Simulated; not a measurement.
# Single-point calculation, with input and output: SnSe

System: SnSe (8 atoms in the cell).
Method: DFT r2SCAN, scalar-relativistic, plane waves, PAW, no spin polarisation.

The structure derives from an entry of the Crystallography Open Database. Figures and captions count atoms from 1; the log counts them from 0 in places.

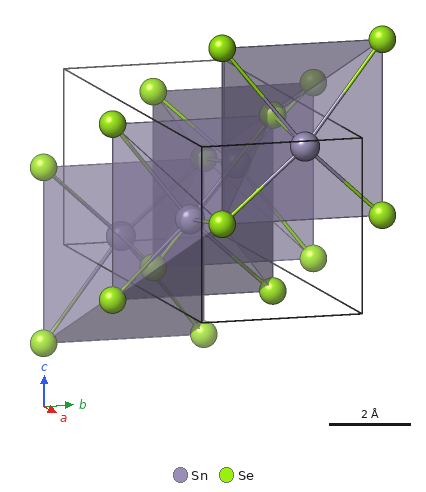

Fig. 1: The structure (polyhedral view of the cell of the calculation, seen slightly off an axis; polyhedra are completed across the faces of the cell).

Input file:
```yaml
crystal:
  lattice:
    - [11.42, 0.0, 0.0]
    - [0.0, 4.19, 0.0]
    - [0.0, 0.0, 4.46]
  atoms:
    - { symbol: Sn, position: [0.123, 0.25, 0.091] }
    - { symbol: Sn, position: [0.377, 0.75, 0.591] }
    - { symbol: Sn, position: [0.623, 0.25, 0.409] }
    - { symbol: Sn, position: [0.877, 0.75, 0.909] }
    - { symbol: Se, position: [0.357, 0.25, 0.016] }
    - { symbol: Se, position: [0.143, 0.75, 0.516] }
    - { symbol: Se, position: [0.857, 0.25, 0.484] }
    - { symbol: Se, position: [0.643, 0.75, 0.984] }
basis:
  ecutwfc: 500
kpoints:
  mp_grid: { grid: [2, 4, 4] }
hamiltonian:
  xc: r2scan
scf:
  occupations: { method: gaussian, width: 0.1 }
output:
  forces: true
  stress: true
  eigenvalues: true
```

Machine: 2 threads of Intel Xeon @ 2.50GHz (Skylake/Cascade Lake), 189 GiB of memory available, shared host.

Launch command:
```bash
dft run input.yaml --threads 2 --pin off --max-ram 5120MiB --backend cpu --events-out ev --progress --plain --runs-dir out
```

The program's output:
```
Engine: dft, x86_64-unknown-linux-gnu
Pseudopotentials: kind: paw
Pseudopotential: Sn, paw, valence charge 14, recommended cutoff 500 eV (meta_gga), Sn.paw
Pseudopotential: Se, paw, valence charge 16, recommended cutoff 500 eV (meta_gga), Se.paw
Functional definition: r2SCAN
  parameter k0 = 0.174
  parameter k1 = 0.065
  parameter a1 = 4.9479
  exchange = r2scan_x(k0 = k0, k1 = k1, a1 = a1)
  correlation = r2scan_c
Crystal: 8 atoms, lattice volume = 213.410 Å³
Basis set: ecut = 500 eV, 5395 PW (Γ), exchange–correlation on 360×128×144 points (64 copies of the dense FFT grid, shifted against one another)
Bands: 72, of which v1, the nominal top of the filled ones, is band 60 counted from 1 (59 counted from 0)
Symmetry: 8 space group operations
Space group: Pnma (ITA 62), of the structure as read, at distance tolerance 6.0e-5 Å
k-points: 18 of 32
Non-local potential: Sn, projectors of the file, l = 0: 2, l = 1: 2, l = 2: 2, l = 3: 2
Non-local potential: Se, projectors of the file, l = 0: 2, l = 1: 2, l = 2: 3, l = 3: 1
PAW form: soft (Blöchl's): semilocal exchange-correlation on the pseudo side does not see the compensation charge
PAW frozen core: Sn, regenerated for the run's functional (the file was generated under x = pbe(κ = 0.804, μ = 0.2195149727645171), c = pbe(β = 0.06672455060314922))
PAW frozen core: Se, regenerated for the run's functional (the file was generated under x = pbe(κ = 0.804, μ = 0.2195149727645171), c = pbe(β = 0.06672455060314922))
PAW one-centre angular grid: Sn, 590 points (default); XC on 249 of its mesh's 2787 points in the sphere
PAW one-centre angular grid: Se, 590 points (default); XC on 160 Gauss nodes
Initial density: superposition of atomic densities (neutral atoms: chi_scale 0, normalization atom), corrected by the library's trained network
Initial wavefunctions: pseudopotential atomic-orbital guess
Functional: x = r2scan, c = r2scan; τ floored in thin density (d = 2e-4 eV/Å³)
SCF iter   1: F=—  HF=-46070.572698 eV  |F-HF|=—  |Δ(HF+E_count)|=         —  Δρ=5.05e-3  dr2=5.94e-2  dr2_τ=1.48e-2  ethr=1.77e-3  ⟨swp⟩=7.4  Hψ=5035  notcnv=0
preconditioner: auto → Resta (q_TF=auto, 2.479 Å⁻¹)  ε∞=2.7  [insulator: Δε(μ)=1.245 eV  Ē_g=17.536 eV  σ=0.100 eV  W_gap=1.00  n_scr=56 (ndim 8)  ℏωp=22.7 eV  f_vac=0.001  D(μ)=0.00/eV (n_scr^D=0)  ε∞_Penn≈2.7]
SCF iter   2: F=—  HF=-46070.613562 eV  |F-HF|=—  |Δ(HF+E_count)|=   4.09e-2  Δρ=2.38e-3  dr2=1.19e-2  dr2_τ=3.44e-4  ethr=4.95e-5  ⟨swp⟩=2.6  Hψ=2644  notcnv=0  defer=102
SCF iter   3: F=—  HF=-46070.615011 eV  |F-HF|=—  |Δ(HF+E_count)|=   1.45e-3  Δρ=8.25e-4  dr2=1.06e-3  dr2_τ=2.52e-5  ethr=9.90e-6  ⟨swp⟩=2.0  Hψ=1462  notcnv=0  defer=48
automatic band count: iteration 3 solves 69 bands in place of 72: the levels show a gap, and the empty bands left out lie too high to hold charge; the band table lists the bands solved (type scf.n_extra_bands for more)
SCF iter   4: F=—  HF=-46070.615446 eV  |F-HF|=—  |Δ(HF+E_count)|=   4.35e-4  Δρ=2.00e-4  dr2=6.52e-5  dr2_τ=1.65e-6  ethr=8.85e-7  ⟨swp⟩=2.0  Hψ=1660  notcnv=0  defer=48
SCF iter   5: F=—  HF=-46070.615523 eV  |F-HF|=—  |Δ(HF+E_count)|=   7.70e-5  Δρ=4.69e-5  dr2=6.11e-6  dr2_τ=1.98e-7  ethr=5.44e-8  ⟨swp⟩=2.5  Hψ=1793  notcnv=0  defer=48
SCF iter   6: F=—  HF=-46070.615523 eV  |F-HF|=—  |Δ(HF+E_count)|=   6.06e-7  Δρ=1.38e-5  dr2=3.88e-7  dr2_τ=2.34e-8  ethr=5.09e-9  ⟨swp⟩=2.0  Hψ=1910  notcnv=0  defer=48
SCF iter   7: F=-46070.615524 eV  HF=-46070.615524 eV  |F-HF|=1.60e-8  |Δ(HF+E_count)|=   3.32e-7  Δρ=3.28e-6  dr2=1.92e-8  dr2_τ=7.41e-10  ethr=8.33e-11  ⟨swp⟩=10.1  Hψ=5787  notcnv=0
SCF 1 converged in 7 iterations: F = -46070.615524 eV  dr2 = 1.92e-8
  greatest PAW one-centre occupation: 1.000 electrons in one spin orbital (limit 2), on the Se atom at site 7 (counted from 0), in its partial waves of l = 2
```

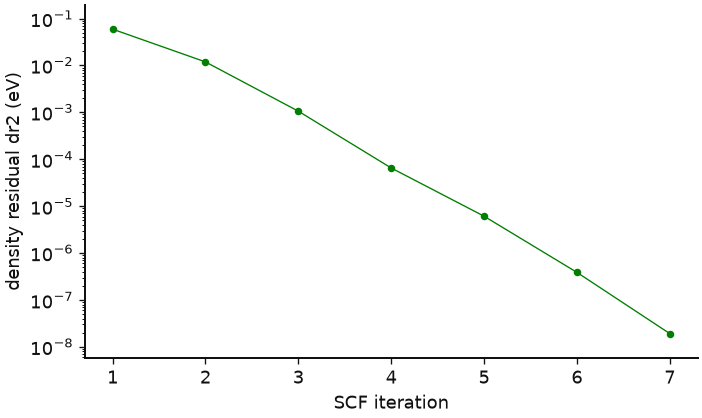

Fig. 2: Convergence of the self-consistent field: density residual dr2 against the SCF iteration. The residual falls at every step.

```
SCF converged after 7 iterations
Free energy (F): -46070.615524 eV
Harris-Foulkes:  -46070.615524 eV  (|F-HF|=1.60e-8)
Internal energy: -46070.615524 eV  (E = F + TS)
E sigma→0 (E₀):  -46070.615524 eV
Fermi energy:    9.288410 eV
--- Per-component energies (eV) ---
  E_band       = -1967.715889
  E_kinetic    = 1217.210212
  E_local      = -13285.247182  (includes V_loc(G=0)·N_el)
  E_nonlocal   = -2514.430848
  E_hartree    = 7010.192445
  E_xc         = -1896.402506
  E_vxc        = -844.483014  (∫ρ·V_xc dr)
  E_paw        = -24324.658189  (= ΣΔE_a)
  E_vpaw       = -607.856844  (= ΣTr[D̂ρ^β])
  E_aug_tail   = -0.000846  (compensation charges beyond the density's cutoff)
  E_vtau       = 46.707684  (kinetic-family band-sum trace: ∫τ·v_τ [+ j·A + Jᵃ·Aᵃ] dr)
  E_ewald      = -12273.160808
  E_core_change = -4.117802  (= ΣΔE_core)
  E_smearing   = -0.000000  (= −TS)
  E_closure    = -0.000000  (closes the sum)
  Σ components = -46070.615524   (vs F -46070.615524, Δ=0.00e0)
--- Forces (eV/Å), atoms counted from 1 ---
  atom   1  Sn    -0.09870645     0.00000000     0.15558442
  atom   2  Sn     0.09870645     0.00000000     0.15558442
  atom   3  Sn    -0.09870645     0.00000000    -0.15558442
  atom   4  Sn     0.09870645     0.00000000    -0.15558442
  atom   5  Se     0.06249251     0.00000000    -0.18200763
  atom   6  Se    -0.06249251     0.00000000    -0.18200763
  atom   7  Se     0.06249251     0.00000000     0.18200763
  atom   8  Se    -0.06249251     0.00000000     0.18200763
  max |Σ_I F_I| component: 2.78e-17 eV/Å
--- Stress (GPa, compression-positive) ---
        3.228658       0.000000       0.000000
        0.000000       0.410764       0.000000
        0.000000       0.000000       0.261455
  P = ⅓ Tr σ = 1.3003 GPa (13.003 kbar)
--- Band table (eV; the first three rows and the last of 18) ---
  k-point 0: bands = ["-39.3513", "-39.3512", "-39.3512", "-39.3512", "-39.3497", "-39.3497", "-39.3495", "-39.3495", "-39.3336", "-39.3334", "-39.3334", "-39.3333", "-39.3268", "-39.3266", "-39.3266", "-39.3265", "-39.3216", "-39.3215", "-39.3214", "-39.3213", "-13.2114", "-13.1992", "-13.1955", "-13.1945", "-13.1921", "-13.1892", "-13.1887", "-13.1836", "-13.1768", "-13.1725", "-13.1664", "-13.1563", "-13.1522", "-13.1500", "-13.1307", "-13.1266", "-13.1190", "-13.1162", "-13.1160", "-13.1052", "-5.5149", "-5.1759", "-4.3752", "-3.8876", "1.4850", "2.5997", "3.4083", "3.7449", "3.7657", "5.2568", "5.3050", "5.3614", "5.7971", "5.8888", "6.5008", "6.9056", "7.1814", "7.6397", "8.0414", "8.2795", "9.9080", "12.1749", "12.2681", "12.2782", "12.4967", "12.5163", "13.5540", "13.7106", "13.8129"]
  k-point 1: bands = ["-39.3513", "-39.3513", "-39.3512", "-39.3512", "-39.3497", "-39.3496", "-39.3495", "-39.3495", "-39.3335", "-39.3334", "-39.3334", "-39.3333", "-39.3267", "-39.3266", "-39.3266", "-39.3265", "-39.3216", "-39.3215", "-39.3214", "-39.3213", "-13.2078", "-13.1969", "-13.1968", "-13.1962", "-13.1933", "-13.1911", "-13.1900", "-13.1863", "-13.1704", "-13.1652", "-13.1647", "-13.1575", "-13.1525", "-13.1509", "-13.1303", "-13.1250", "-13.1216", "-13.1181", "-13.1142", "-13.1067", "-5.2522", "-4.9326", "-4.3767", "-3.9779", "0.7927", "2.0222", "2.0824", "2.9557", "4.0278", "5.6812", "5.7106", "6.1686", "6.4001", "6.7220", "6.7682", "7.2817", "7.6067", "7.7893", "8.2082", "8.5919", "10.2626", "10.5851", "11.1807", "11.2699", "12.0733", "12.2931", "12.5127", "12.5473", "13.6975"]
  k-point 2: bands = ["-39.3513", "-39.3513", "-39.3512", "-39.3512", "-39.3496", "-39.3496", "-39.3495", "-39.3495", "-39.3334", "-39.3334", "-39.3333", "-39.3333", "-39.3267", "-39.3267", "-39.3265", "-39.3265", "-39.3215", "-39.3215", "-39.3214", "-39.3214", "-13.2007", "-13.2007", "-13.1982", "-13.1982", "-13.1925", "-13.1925", "-13.1902", "-13.1902", "-13.1608", "-13.1608", "-13.1586", "-13.1586", "-13.1546", "-13.1546", "-13.1268", "-13.1268", "-13.1217", "-13.1217", "-13.1104", "-13.1104", "-4.6806", "-4.6806", "-4.3808", "-4.3808", "0.6764", "0.6764", "1.9798", "1.9798", "5.0802", "5.0802", "6.5903", "6.5903", "6.9690", "6.9690", "7.2510", "7.2510", "8.1616", "8.1616", "8.6403", "8.6403", "10.3835", "10.3835", "10.6497", "10.6497", "10.8172", "10.8172", "11.7764", "11.7764", "12.1229"]
  k-point 17: bands = ["-39.3513", "-39.3513", "-39.3513", "-39.3513", "-39.3495", "-39.3495", "-39.3495", "-39.3495", "-39.3334", "-39.3334", "-39.3334", "-39.3334", "-39.3266", "-39.3266", "-39.3266", "-39.3266", "-39.3214", "-39.3214", "-39.3214", "-39.3214", "-13.2154", "-13.2154", "-13.2154", "-13.2154", "-13.1790", "-13.1790", "-13.1790", "-13.1790", "-13.1634", "-13.1634", "-13.1634", "-13.1634", "-13.1386", "-13.1386", "-13.1386", "-13.1386", "-13.1126", "-13.1126", "-13.1126", "-13.1126", "-4.1586", "-4.1586", "-4.1586", "-4.1586", "2.0244", "2.0244", "2.0244", "2.0244", "4.0688", "4.0688", "4.0688", "4.0688", "4.9643", "4.9643", "4.9643", "4.9643", "7.2421", "7.2421", "7.2421", "7.2421", "11.8139", "11.8139", "11.8139", "11.8139", "13.9387", "13.9387", "13.9387", "13.9387", "15.6404"]
```

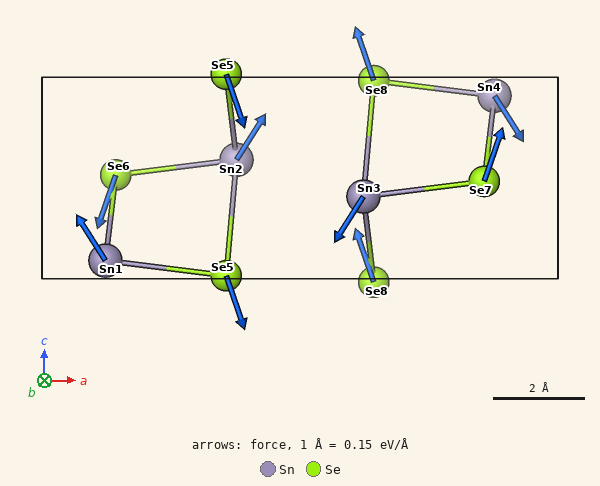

Fig. 3: Forces on the atoms as blue arrows (ball-and-stick view of the cell of the calculation, along the b axis; atoms are numbered from 1 in the order of the input). The largest act on all 4 Se atoms (0.19 eV/Å); all 4 Sn atoms (0.18 eV/Å). The geometry is not a stationary point of this energy.

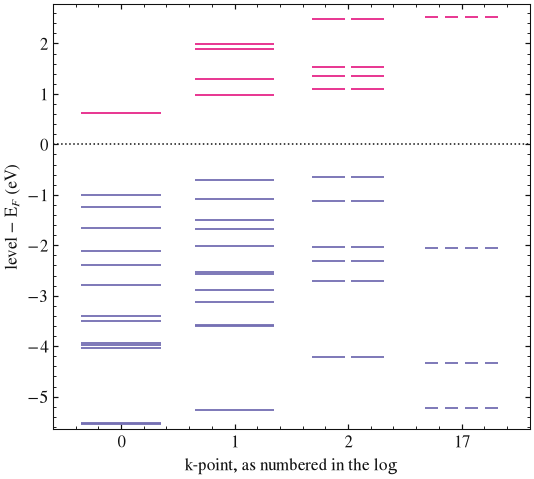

Fig. 4: Kohn–Sham levels near the Fermi level (dotted) at the few k-points that the log prints; levels within 0.02 eV of each other stand side by side. Among these points the highest filled and lowest empty levels are 1.27 eV apart; the gap on the full mesh, 1.25 eV, has an edge at a point that isn't printed.

Key numbers:

```csv
quantity,value
outcome,converged
space group (tolerance 0.01 Å),Pnma (62)
electrons treated,120
free energy,−46070.6155 eV
Fermi energy,9.288 eV
gap on the k-point mesh,1.25 eV
pressure,1.30 GPa
largest force (length of the vector),0.192 eV/Å
wall time,44 s (CPU time 71 s)
peak memory,1.1 GiB
```
